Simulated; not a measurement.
# ε₂ of PbSe: r²SCAN, PBEsol and LDA compared

Clausthalite (PbSe), cubic, space group Fm3̄m (No. 225), with a = 6.121 Å. The same cell was run with r²SCAN, PBEsol and LDA on 10 × 10 × 10 k-points, from independent transitions between the bands. The plot shows ε₂.

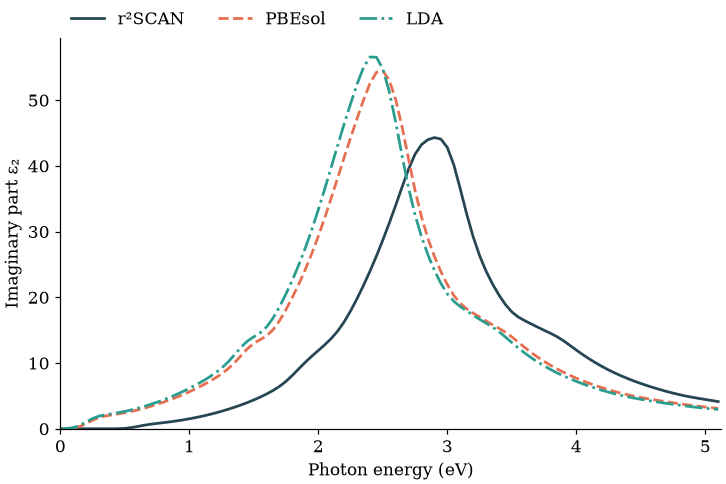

| functional | smallest vertical gap (eV) | ε∞ | one peak of ε₂ (eV) |
| --- | --- | --- | --- |
| r²SCAN | 0.57 | 17.62 | 2.9 |
| PBEsol | 0.20 | 25.20 | 2.5 |
| LDA | 0.18 | 26.31 | 2.4 |

r²SCAN opens the widest vertical gap, 0.57 eV, 0.39 eV more than LDA, and has the lowest ε∞. Small bumps can be left over from the k-mesh. Local fields are left out. These functionals as a rule give too small a gap, while the missing spin–orbit coupling, sizeable for Pb, as a rule widens it.

Values given without a source come from calculations.

Run times and hardware (SCF and optical response, PbSe, 2 atoms, k-mesh 6×6×6, dense mesh 10×10×10), all on 4 threads of Arm Neoverse V1, shared host:

| level | cutoff | wall time |
| --- | --- | --- |
| r2SCAN | 500 eV | 17 s |
| LDA | 420 eV | 19 s |
| PBEsol | 420 eV | 19 s |
